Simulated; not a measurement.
**Run report: B$_{2}$NH$_{4}$, single-point calculation**

The run: single-point calculation of B$_{2}$NH$_{4}$, multiplicity 2, SMILES [BH]BN. Method and program: UKS wB97M-V/def2-TZVPP.

The geometry is a minimum found at another level. The geometry comes from this level: PBE0-D4/def2-TZVP.

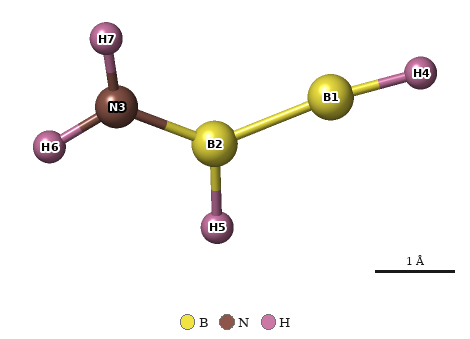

The input geometry (ball-and-stick view, seen at a tilt; atoms are numbered from 1 in the order of the input). Bond lengths as drawn: B–B 1.59 Å, B–H 1.18 to 1.21 Å, B–N 1.40 Å and H–N 1.00 Å.

## Input
```yaml
crystal:
  periodic: [false, false, false]
  atoms:
    - {symbol: B, position_ang: [-1.347646, -0.158988, -0.820806]}
    - {symbol: B, position_ang: [-0.025504, 0.359701, -0.099730]}
    - {symbol: N, position_ang: [0.949673, -0.287732, 0.670831]}
    - {symbol: H, position_ang: [-2.349251, -0.391481, -1.403550]}
    - {symbol: H, position_ang: [0.100510, 1.548993, -0.295052]}
    - {symbol: H, position_ang: [1.737710, 0.197580, 1.060401]}
    - {symbol: H, position_ang: [0.934509, -1.268074, 0.887916]}
basis:
  gaussian: {orbitals: def2-TZVPP}
magnetization: {spin_polarized: true, initial_magnetization: 1}
hamiltonian: {xc: {name: wB97M-V}}
```

Launch command:
```bash
dft run in.yaml --threads 2 --pin off --events-out ev --progress --plain --max-ram 4352MiB
```

## What the program printed
```
Functional definition: wB97M-V
  name "wB97M-V"
  cite "Mardirossian & Head-Gordon, J. Chem. Phys. 144, 214110 (2016) doi:10.1063/1.4952647"
  cite "Becke, J. Chem. Phys. 107, 8554 (1997) doi:10.1063/1.475007"
  cite "Vydrov & Van Voorhis, J. Chem. Phys. 133, 244103 (2010) doi:10.1063/1.3521275"
  # Of w^i u^j: cxij and so on, Table III.
  parameter omega = 0.3/bohr
  parameter cx = 0.15
  parameter cx01 = 1.007
  parameter cx10 = 0.259
  parameter css00 = 0.443
  parameter css04 = -1.437
  parameter css10 = -4.535
  parameter css20 = -3.390
  parameter css43 = 4.278
  parameter cos00 = 1.000
  parameter cos10 = 1.358
  parameter cos20 = 2.924
  parameter cos21 = -8.812
  parameter cos60 = -1.390
  parameter cos61 = 9.142
  parameter b = 6.0
  parameter c = 0.01
  gx(w, u) = 1 - cx + cx01*u + cx10*w
  gss(w, u) = css00 + css04*u^4 + css10*w + css20*w^2 + css43*w^4*u^3
  gos(w, u) = cos00 + cos10*w + (cos20 + cos21*u)*w^2 + (cos60 + cos61*u)*w^6
  exchange = spin_sum(e_x_unif_sr(omega)*gx(b97_w, b97_u_x)) + cx*exact_x_sr(omega) + exact_x_lr(omega)
  correlation = spin_sum(e_c_pw_mod_same_spin*gss(b97_w, b97_u_same))
      + integral(e_c_pw_mod_opposite_spin*gos(b97_w_opposite, b97_u_opposite)) + vv10(b, c)
729 factors; their error is unknown
206 factors; integrals over basis functions are off by at most 1.2e-5 eV
mean field evaluation 1: about -2900.8191 eV, gradient 3.4e1 eV
mean field evaluation 2: about -2901.2105 eV, gradient 3.3e1 eV
mean field evaluation 4: about -2905.5855 eV, gradient 1.1e0 eV
mean field evaluation 8: about -2905.6064 eV, gradient 3.6e-2 eV
mean field evaluation 16: about -2905.6000 eV, gradient 3.3e-4 eV
mean field -2905.60003686 eV, -106.7788318682 hartree, gradient 3.3e-5 eV, S^2 0.753018; 2 other end points of the search recorded, 0 dependent functions left out
reference -2905.60008355 eV, -106.7788335841 hartree; 11, 10 occupied and 138, 139 virtual orbitals, 729 factors
Total energy: -2905.60008355 eV, -106.7788335841 hartree
```

## Summary

| quantity | value |
| --- | --- |
| outcome | converged |
| total energy | −2905.6001 eV |
| ⟨S²⟩ | 0.753 |
| SCF solution under orbital rotations | stable |
| hardware | 2 threads of AMD EPYC, 23 GiB of memory available, shared host |
| wall time | 7 s (CPU time 13 s) |
| peak memory | 0.39 GiB |
